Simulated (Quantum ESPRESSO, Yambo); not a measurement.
# Excitons of RbCl (Fm-3m): kernels and approximations, part 2 of 3

Aim: the absorption spectrum of RbCl (Fm-3m) with electron-hole interaction, and what each part of the kernel does.

Quantum ESPRESSO 7.5 and Yambo 5.3.0; PBE and many-body steps on it, plane waves. Known limits of the many-body steps: not at the basis limit; no spin-orbit coupling; bindings not settled in the k mesh.

So far. Step 4 (Screening and self-energy, 4×4×4 mesh, 304 bands …): The gap on the mesh goes from 5.00 eV to 7.90 eV, a correction of +2.89 eV. Step 5 (Excitons): The lowest state lies at 6.710 eV, 1.188 eV under the direct gap.

### 6. Triplet (no exchange term)

Level of this step: Bethe-Salpeter equation on PBE with a scissors shift, plane waves, norm-conserving pseudopotentials (Yambo).

bse4.in reads:

```
optics
bss
bse
em1s
dipoles
rim_cut
RandQpts= 1000000
RandGvec= 1 RL
Chimod= "HARTREE"
BSKmod= "SEX"
BSEmod= "resonant"
BSSmod= "d"
BSENGexx= 1 RL
BSENGBlk= 6 Ry
% BSEQptR
 1 | 1 |
%
% BSEBands
 6 | 13 |
%
% BEnRange
 0 | 11 | eV
%
% BDmRange
 0.1 | 0.1 | eV
%
BEnSteps= 111
% BLongDir
 1 | 0 | 0 |
%
% BndsRnXs
 1 | 146 |
%
NGsBlkXs= 6 Ry
% LongDrXs
 1 | 1 | 1 |
%
% KfnQP_E
 2.895 | 1.0 | 1.0 |
%
WRbsWF
```

Launch:

```bash
> OMP_NUM_THREADS=1 mpirun -n 4 yambo -F bse4.in -J bse4,bse3_W -C bse4 > bse4.log
```

The log of the run:

```text
 Yambo, version 5.3.0

 [02] CORE Variables Setup
 =========================

  [... cell, symmetries and grids as in the set-up ...]

  [02.05] Energies & Occupations
  ==============================

  [X] === General ===
  [X] Electronic Temperature                        :  0.000000  0.000000 [eV K]
  [X] Bosonic    Temperature                        :  0.000000  0.000000 [eV K]
  [X] Finite Temperature mode                       : no
  [X] El. density                                   :  0.22475E+24 [cm-3]
  [X] Fermi Level                                   :  1.059426 [eV]

  [X] === Gaps and Widths ===
  [X] Conduction Band Min                           :  5.002746 [eV]
  [X] Valence Band Max                              :  0.000000 [eV]
  [X] Filled Bands                                  :   8
  [X] Empty Bands                                   :    9  304
  [X] Direct Gap                                    :  5.002746 [eV]
  [X] Direct Gap localized at k                     :  1
  [X] Indirect Gap                                  :  5.002746 [eV]
  [X] Indirect Gap between kpts                     :  1  1
  [X] Last valence band width                       :  0.337909 [eV]
  [X] 1st conduction band width                     :  2.744411 [eV]

 [03] Transferred momenta grid and indexing
 ==========================================

 IBZ Q-points                                      :   8
 BZ  Q-points                                      :   64

 K/Q-points units:
 rlu = crystal or reduced units; cc = cartesian coordinates; iku = interal k-units

 Q [1]          [rlu]:  0.000000  0.000000  0.000000
 Q [2]          [rlu]: -0.83742E-17 -0.83742E-17  0.25000
 Q [3]          [rlu]:  0.16748E-16  0.16748E-16 -0.50000
[...]
[K+QP] === Gaps and Widths ===
  [K+QP] Conduction Band Min                        :  7.897746 [eV]
  [K+QP] Valence Band Max                           :  0.000000 [eV]
  [K+QP] Filled Bands                               :   8
  [K+QP] Empty Bands                                :    9  304
  [K+QP] Direct Gap                                 :  7.897746 [eV]
  [K+QP] Direct Gap localized at k                  :  1
  [K+QP] Indirect Gap                               :  7.897746 [eV]
  [K+QP] Indirect Gap between kpts                  :  1  1
  [K+QP] Last valence band width                    :  0.337909 [eV]
  [K+QP] 1st conduction band width                  :  2.744411 [eV]

  [coarse-grid] Minimum Bare Gap        [ev]:  5.002746
  [coarse-grid] Minimum Gap Correction  [ev]:  2.895000

  Eqp @ K [1]
   -23.928      -11.999      -7.9719      -7.9719      -7.9719     -0.63915E-12 -0.54776E-12   0.0000
    7.89775  10.88223  10.88223  10.88223  11.85393  11.85393  14.98673  19.65904
  Eqp @ K [2]
  -23.92027 -12.03092  -7.97804  -7.97804  -7.95840  -0.47872  -0.17515  -0.17515
[...]
Eqp @ K [3]
[...]
Eqp @ K [4]
[...]
Eqp @ K [5]
[...]
[... 2 further k-points ...]
  Eqp @ K [8]
  -23.90761 -11.98432  -8.15145  -8.15145  -7.95987  -0.44083  -0.23771  -0.23771
   10.56525  10.56525  12.23151  12.26243  14.42583  14.66741  15.12473  15.57885

 [06] Dipoles
 ============

  [06.01] Setup: observables and procedures
  =========================================

  [WARNING] [r,Vnl^pseudo] included in position and velocity dipoles.

  [WARNING] In case H contains other non local terms, these are neglected

 [07] Static Dielectric Matrix
 =============================

    [08.01.05.02] Main kernel loop
    ==============================

    [08.01.05.03] Wave-Function Phases
    ==================================

    [BSE] WF phases found       :  51.69271 [o/o]

   [08.01.06] BSE solver(s) @q1
   ============================

   [08.01.07] Diago Solver @q1
   ===========================

 [11] Game Over & Game summary
```

The lowest triplet lies at 6.618 eV; without spin-orbit coupling triplets are dark, so no spectrum is read.

The program warns that the window of bands cuts a degenerate level, which breaks the symmetry of states and spectrum.

### 7. Beyond Tamm-Dancoff

bse5.in, as its differences from bse4.in of step 6:

```diff
@@ -10,5 +10,5 @@
 BSKmod= "SEX"
-BSEmod= "resonant"
+BSEmod= "coupling"
 BSSmod= "d"
-BSENGexx= 1 RL
+BSENGexx= 30 Ry
 BSENGBlk= 6 Ry
```

Launch:

```bash
> OMP_NUM_THREADS=1 mpirun -n 4 yambo -F bse5.in -J bse5,bse3_W -C bse5 > bse5.log
```

The log of the run:

```text
 Yambo, version 5.3.0

 [02] CORE Variables Setup
 =========================

  [... cell, symmetries and grids as in the set-up ...]

  [02.05] Energies & Occupations
  ==============================

  [X] === General ===
  [X] Electronic Temperature                        :  0.000000  0.000000 [eV K]
  [X] Bosonic    Temperature                        :  0.000000  0.000000 [eV K]
  [X] Finite Temperature mode                       : no
  [X] El. density                                   :  0.22475E+24 [cm-3]
  [X] Fermi Level                                   :  1.059426 [eV]

  [X] === Gaps and Widths ===
  [X] Conduction Band Min                           :  5.002746 [eV]
  [X] Valence Band Max                              :  0.000000 [eV]
  [X] Filled Bands                                  :   8
  [X] Empty Bands                                   :    9  304
  [X] Direct Gap                                    :  5.002746 [eV]
  [X] Direct Gap localized at k                     :  1
  [X] Indirect Gap                                  :  5.002746 [eV]
  [X] Indirect Gap between kpts                     :  1  1
  [X] Last valence band width                       :  0.337909 [eV]
  [X] 1st conduction band width                     :  2.744411 [eV]

 [03] Transferred momenta grid and indexing
 ==========================================

 IBZ Q-points                                      :   8
 BZ  Q-points                                      :   64

 K/Q-points units:
 rlu = crystal or reduced units; cc = cartesian coordinates; iku = interal k-units

 Q [1]          [rlu]:  0.000000  0.000000  0.000000
 Q [2]          [rlu]: -0.83742E-17 -0.83742E-17  0.25000
 Q [3]          [rlu]:  0.16748E-16  0.16748E-16 -0.50000
[...]
[K+QP] Conduction Band Min                        :  7.897746 [eV]
  [K+QP] Valence Band Max                           :  0.000000 [eV]
  [K+QP] Filled Bands                               :   8
  [K+QP] Empty Bands                                :    9  304
  [K+QP] Direct Gap                                 :  7.897746 [eV]
  [K+QP] Direct Gap localized at k                  :  1
  [K+QP] Indirect Gap                               :  7.897746 [eV]
  [K+QP] Indirect Gap between kpts                  :  1  1
  [K+QP] Last valence band width                    :  0.337909 [eV]
  [K+QP] 1st conduction band width                  :  2.744411 [eV]

  [coarse-grid] Minimum Bare Gap        [ev]:  5.002746
  [coarse-grid] Minimum Gap Correction  [ev]:  2.895000

  Eqp @ K [1]
   -23.928      -11.999      -7.9719      -7.9719      -7.9719     -0.63915E-12 -0.54776E-12   0.0000
    7.89775  10.88223  10.88223  10.88223  11.85393  11.85393  14.98673  19.65904
  Eqp @ K [2]
  -23.92027 -12.03092  -7.97804  -7.97804  -7.95840  -0.47872  -0.17515  -0.17515
[...]
Eqp @ K [3]
[...]
Eqp @ K [4]
[...]
Eqp @ K [5]
[...]
[... 2 further k-points ...]
  Eqp @ K [8]
  -23.90761 -11.98432  -8.15145  -8.15145  -7.95987  -0.44083  -0.23771  -0.23771
   10.56525  10.56525  12.23151  12.26243  14.42583  14.66741  15.12473  15.57885

 [06] Dipoles
 ============

  [06.01] Setup: observables and procedures
  =========================================

  [WARNING] [r,Vnl^pseudo] included in position and velocity dipoles.

  [WARNING] In case H contains other non local terms, these are neglected

 [07] Static Dielectric Matrix
 =============================

    [08.01.05.02] Main kernel loop
    ==============================

    [08.01.05.03] Wave-Function Phases
    ==================================

    [BSE] WF phases found       :  51.69271 [o/o]

   [08.01.06] BSE solver(s) @q1
   ============================

   [08.01.07] Diago Solver @q1
   ===========================

   [WARNING] Parallel non-herm diag not yet implemented. Switching to LK

 [11] Game Over & Game summary
```

Numbers from this step:

```yaml
transitions_in_the_window: 960
direct_gap_of_the_transition_levels: 7.898 eV
lowest_state: 6.710 eV
first_strong_exciton_over_a_fiftieth_of_the_strongest_listed: 6.710 eV
binding_of_the_lowest_state_below_the_direct_gap: 1.187 eV
coulomb_term_of_one_mesh_cell: 1.126 eV
```

The binding is 1.1 times the screened Coulomb term of one mesh cell (1.13 eV), so it is not shown settled.

The lowest state lies at 6.710 eV, 1.187 eV under the direct gap.

The ε₂ has structure finer than the step of the table below, so its rows give means over 1 eV, whole bins alone (the curve runs from 0 to 11 eV). Peaks (eV: height): BSE 6.7: 5.12, 7.6: 6.86, 8.6: 2.01, 9.9: 2.07, 10.8: 4.04; no electron-hole interaction 7.9: 0.689, 9.3: 3.88, 10.2: 2.91.

Field along x; broadening 0.1 eV; transition window only. Limits: finite bands, cutoff and mesh; no spin-orbit coupling; exciton not shown settled in the k mesh. The ε₂ by photon energy; means over each step:

```csv
photon energy (eV),BSE,no electron-hole interaction
1,0.00230,0.00111
2,0.00511,0.00234
3,0.00928,0.00387
4,0.0170,0.00597
5,0.0376,0.00924
6,0.234,0.0154
7,1.83,0.0353
8,2.32,0.234
9,1.32,1.19
10,1.18,1.68
```

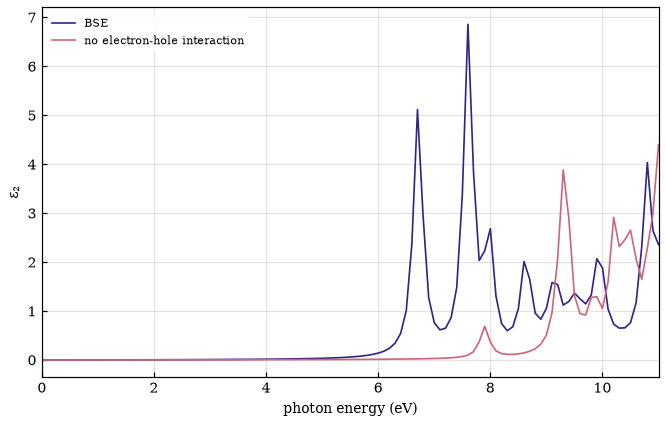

ε₂, plotted against photon energy.

The program warns that the window of bands cuts a degenerate level, which breaks the symmetry of states and spectrum.

### 8. Finite momentum (q 2)

bse6.in, as its differences from bse5.in of step 7:

```diff
@@ -10,3 +10,3 @@
 BSKmod= "SEX"
-BSEmod= "coupling"
+BSEmod= "resonant"
 BSSmod= "d"
@@ -15,3 +15,3 @@
 % BSEQptR
- 1 | 1 |
+ 2 | 2 |
 %
```

Launch:

```bash
> OMP_NUM_THREADS=1 mpirun -n 4 yambo -F bse6.in -J bse6,bse3_W -C bse6 > bse6.log
```

The log of the run:

```text
 Yambo, version 5.3.0

 [02] CORE Variables Setup
 =========================

  [... cell, symmetries and grids as in the set-up ...]

  [02.05] Energies & Occupations
  ==============================

  [X] === General ===
  [X] Electronic Temperature                        :  0.000000  0.000000 [eV K]
  [X] Bosonic    Temperature                        :  0.000000  0.000000 [eV K]
  [X] Finite Temperature mode                       : no
  [X] El. density                                   :  0.22475E+24 [cm-3]
[...]
[06] Dipoles
 ============

  [06.01] Setup: observables and procedures
  =========================================

  [WARNING] [r,Vnl^pseudo] included in position and velocity dipoles.

  [WARNING] In case H contains other non local terms, these are neglected

 [07] Static Dielectric Matrix
 =============================

    [08.01.05.02] Main kernel loop
    ==============================

    [08.01.05.03] Wave-Function Phases
    ==================================

    [BSE] WF phases found       :  51.69271 [o/o]

   [08.01.06] BSE solver(s) @q2
   ============================

   [08.01.07] Diago Solver @q2
   ===========================

 [11] Game Over & Game summary
```

This step gave:

| Quantity | Value |
| --- | --- |
| transitions in the window | 960 |
| lowest state | 6.847 eV |
| first strong exciton (over a fiftieth of the strongest listed) | 7.067 eV |

The lowest state lies at 6.847 eV.

The program warns that the window of bands cuts a degenerate level, which breaks the symmetry of states and spectrum.

### 9. Finite momentum (q 3)

bse7.in, as its differences from bse6.in of step 8:

```diff
@@ -15,3 +15,3 @@
 % BSEQptR
- 2 | 2 |
+ 3 | 3 |
 %
```

Launch:

```bash
> OMP_NUM_THREADS=1 mpirun -n 4 yambo -F bse7.in -J bse7,bse3_W -C bse7 > bse7.log
```

The log of the run:

```text
 Yambo, version 5.3.0

 [02] CORE Variables Setup
 =========================

  [... cell, symmetries and grids as in the set-up ...]

  [02.05] Energies & Occupations
  ==============================

  [X] === General ===
  [X] Electronic Temperature                        :  0.000000  0.000000 [eV K]
  [X] Bosonic    Temperature                        :  0.000000  0.000000 [eV K]
  [X] Finite Temperature mode                       : no
  [X] El. density                                   :  0.22475E+24 [cm-3]
[...]
[06] Dipoles
 ============

  [06.01] Setup: observables and procedures
  =========================================

  [WARNING] [r,Vnl^pseudo] included in position and velocity dipoles.

  [WARNING] In case H contains other non local terms, these are neglected

 [07] Static Dielectric Matrix
 =============================

    [08.01.05.02] Main kernel loop
    ==============================

    [08.01.05.03] Wave-Function Phases
    ==================================

    [BSE] WF phases found       :  51.69271 [o/o]

   [08.01.06] BSE solver(s) @q3
   ============================

   [08.01.07] Diago Solver @q3
   ===========================

 [11] Game Over & Game summary
```

Numbers from this step:

```yaml
transitions_in_the_window: 960
lowest_state: 6.965 eV
first_strong_exciton_over_a_fiftieth_of_the_strongest_listed: 7.425 eV
```

The lowest state lies at 6.965 eV.

The program warns that the window of bands cuts a degenerate level, which breaks the symmetry of states and spectrum.

### 10. RPA with local fields (no direct term)

bse8.in reads:

```
optics
bss
bse
em1s
dipoles
rim_cut
RandQpts= 1000000
RandGvec= 1 RL
Chimod= "HARTREE"
BSKmod= "HARTREE"
BSEmod= "resonant"
BSSmod= "h"
BSENGexx= 30 Ry
BSENGBlk= 6 Ry
% BSEQptR
 1 | 1 |
%
% BSEBands
 6 | 15 |
%
% BEnRange
 0 | 13 | eV
%
% BDmRange
 0.1 | 0.1 | eV
%
BEnSteps= 131
% BLongDir
 1 | 0 | 0 |
%
% BndsRnXs
 1 | 146 |
%
NGsBlkXs= 6 Ry
% LongDrXs
 1 | 1 | 1 |
%
% KfnQP_E
 2.895 | 1.0 | 1.0 |
%
BSHayTrs= -0.02
```

Launch:

```bash
> OMP_NUM_THREADS=1 mpirun -n 4 yambo -F bse8.in -J bse8,bse3_W -C bse8 > bse8.log
```

The log of the run:

```text
 Yambo, version 5.3.0

 [02] CORE Variables Setup
 =========================

  [... cell, symmetries and grids as in the set-up ...]

  [02.05] Energies & Occupations
  ==============================

  [X] === General ===
  [X] Electronic Temperature                        :  0.000000  0.000000 [eV K]
  [X] Bosonic    Temperature                        :  0.000000  0.000000 [eV K]
  [X] Finite Temperature mode                       : no
  [X] El. density                                   :  0.22475E+24 [cm-3]
[...]
[BSE] Exchange components :  1411

   [08.01.06] Main kernel loop
   ===========================

  [08.02] BSE solver(s) @q1
  =========================

  [08.03] Haydock Solver in the optics basis @q1 using the hermitian scheme
  =========================================================================

  Accuracy (requested)      : -0.020000 [o/o]

  [WARNING] [EPS_extend] Possible inaccuracy in the EPS prolungation

  [WARNING] [EPS_extend] Possible inaccuracy in the EPS prolungation

  [WARNING] [EPS_extend] Possible inaccuracy in the EPS prolungation

  [WARNING] [EPS_extend] Possible inaccuracy in the EPS prolungation
  Iterations                :   48

 [11] Game Over & Game summary
```

This step gave:

```yaml
transitions_in_the_window: 1344
direct_gap_of_the_transition_levels: 7.898 eV
```

The ε₂ has structure finer than the step of the table below, so its rows give means over 0.5 eV, whole bins alone (the curve runs from 0 to 13 eV). Peaks (eV: height): BSE 7.90: 0.625, 9.40: 3.07, 10.50: 1.78, 11.20: 4.10, 11.90: 1.20, 12.60: 2.29; no electron-hole interaction 9.30: 3.89, 10.20: 2.92, 11.10: 4.79, 11.80: 1.90, 12.50: 4.35, 12.90: 3.76.

Field along x; broadening 0.1 eV; transition window only. Limits: finite bands, cutoff and mesh; no spin-orbit coupling. The ε₂ by photon energy; means over each step:

```csv
photon energy (eV),BSE,no electron-hole interaction
0.5,0.00308,0.00358
1.0,0.00337,0.00394
1.5,0.00371,0.00437
2.0,0.00411,0.00486
2.5,0.00458,0.00545
3.0,0.00514,0.00616
3.5,0.00582,0.00703
4.0,0.00666,0.00811
4.5,0.00773,0.00948
5.0,0.00911,0.0113
5.5,0.0110,0.0137
6.0,0.0137,0.0173
6.5,0.0181,0.0229
7.0,0.0273,0.0344
7.5,0.0839,0.101
8.0,0.304,0.340
8.5,0.104,0.142
9.0,0.533,0.911
9.5,1.63,1.92
10.0,0.804,1.58
10.5,1.45,2.30
11.0,2.45,3.40
11.5,1.48,1.42
12.0,0.762,1.27
12.5,1.53,3.21
```

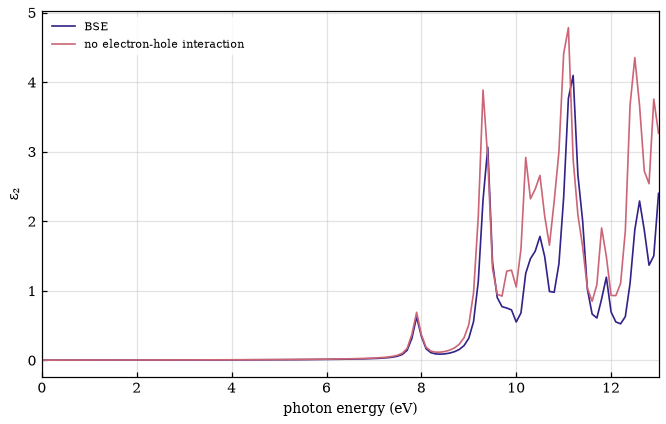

ε₂ against photon energy.

### 11. Solver that the build lacks

bse9.in reads:

```
optics
bss
bse
em1s
dipoles
rim_cut
RandQpts= 1000000
RandGvec= 1 RL
Chimod= "HARTREE"
BSKmod= "SEX"
BSEmod= "resonant"
BSSmod= "s"
BSENGexx= 30 Ry
BSENGBlk= 6 Ry
% BSEQptR
 1 | 1 |
%
% BSEBands
 6 | 13 |
%
% BEnRange
 0 | 11 | eV
%
% BDmRange
 0.1 | 0.1 | eV
%
BEnSteps= 111
% BLongDir
 1 | 0 | 0 |
%
% BndsRnXs
 1 | 146 |
%
NGsBlkXs= 6 Ry
% LongDrXs
 1 | 1 | 1 |
%
% KfnQP_E
 2.895 | 1.0 | 1.0 |
%
WRbsWF
```

Launch:

```bash
> OMP_NUM_THREADS=1 mpirun -n 4 yambo -F bse9.in -J bse9,bse3_W -C bse9 > bse9.log
```

The log of the run:

```text
 Yambo, version 5.3.0

 [02] CORE Variables Setup
 =========================

  [... cell, symmetries and grids as in the set-up ...]

  [02.05] Energies & Occupations
  ==============================

  [X] === General ===
  [X] Electronic Temperature                        :  0.000000  0.000000 [eV K]
  [X] Bosonic    Temperature                        :  0.000000  0.000000 [eV K]
  [X] Finite Temperature mode                       : no
  [X] El. density                                   :  0.22475E+24 [cm-3]
  [X] Fermi Level                                   :  1.059426 [eV]

  [X] === Gaps and Widths ===
  [X] Conduction Band Min                           :  5.002746 [eV]
  [X] Valence Band Max                              :  0.000000 [eV]
  [X] Filled Bands                                  :   8
  [X] Empty Bands                                   :    9  304
  [X] Direct Gap                                    :  5.002746 [eV]
  [X] Direct Gap localized at k                     :  1
  [X] Indirect Gap                                  :  5.002746 [eV]
  [X] Indirect Gap between kpts                     :  1  1
  [X] Last valence band width                       :  0.337909 [eV]
  [X] 1st conduction band width                     :  2.744411 [eV]

 [03] Transferred momenta grid and indexing
 ==========================================

 IBZ Q-points                                      :   8
 BZ  Q-points                                      :   64

 K/Q-points units:
 rlu = crystal or reduced units; cc = cartesian coordinates; iku = interal k-units

 Q [1]          [rlu]:  0.000000  0.000000  0.000000
 Q [2]          [rlu]: -0.83742E-17 -0.83742E-17  0.25000
 Q [3]          [rlu]:  0.16748E-16  0.16748E-16 -0.50000
[...]
[K+QP] Fermi Level                                :  0.000000 [eV]

  [K+QP] === Gaps and Widths ===
  [K+QP] Conduction Band Min                        :  7.897746 [eV]
  [K+QP] Valence Band Max                           :  0.000000 [eV]
  [K+QP] Filled Bands                               :   8
  [K+QP] Empty Bands                                :    9  304
  [K+QP] Direct Gap                                 :  7.897746 [eV]
  [K+QP] Direct Gap localized at k                  :  1
  [K+QP] Indirect Gap                               :  7.897746 [eV]
  [K+QP] Indirect Gap between kpts                  :  1  1
  [K+QP] Last valence band width                    :  0.337909 [eV]
  [K+QP] 1st conduction band width                  :  2.744411 [eV]

  [coarse-grid] Minimum Bare Gap        [ev]:  5.002746
  [coarse-grid] Minimum Gap Correction  [ev]:  2.895000

  Eqp @ K [1]
   -23.928      -11.999      -7.9719      -7.9719      -7.9719     -0.63915E-12 -0.54776E-12   0.0000
    7.89775  10.88223  10.88223  10.88223  11.85393  11.85393  14.98673  19.65904
  Eqp @ K [2]
  -23.92027 -12.03092  -7.97804  -7.97804  -7.95840  -0.47872  -0.17515  -0.17515
[...]
Eqp @ K [3]
[...]
Eqp @ K [4]
[...]
Eqp @ K [5]
[...]
[... 2 further k-points ...]
  Eqp @ K [8]
  -23.90761 -11.98432  -8.15145  -8.15145  -7.95987  -0.44083  -0.23771  -0.23771
   10.56525  10.56525  12.23151  12.26243  14.42583  14.66741  15.12473  15.57885

 [06] Dipoles
 ============

  [06.01] Setup: observables and procedures
  =========================================

  [WARNING] [r,Vnl^pseudo] included in position and velocity dipoles.

  [WARNING] In case H contains other non local terms, these are neglected

 [07] Static Dielectric Matrix
 =============================

    [08.01.05.02] Main kernel loop
    ==============================

    [08.01.05.03] Wave-Function Phases
    ==================================

    [BSE] WF phases found       :  51.69271 [o/o]

   [08.01.06] BSE solver(s) @q1
   ============================

 [11] Game Over & Game summary
```

The run ended normally, though the input holds a fault or crude settings.

The fault put into this input: solver that the build lacks.

(Part 2 of 3 ends here.)

[Paths, hosts, dates, memory and timing lines, banners, echoed tables and standing remarks are left out of the program output.]

[Logs are printed without paths, hosts, clocks, repeated set-up lines and the standing remarks that a program may print on its own settings, such as how far it seeks lower states.]

[Runs of the session that timed out or met a known fault of the program may be left out.]

[Hosts, paths, dates, database ids (printed as entryN), source tags and the programs' standing remarks are cut or masked in the printed files.]
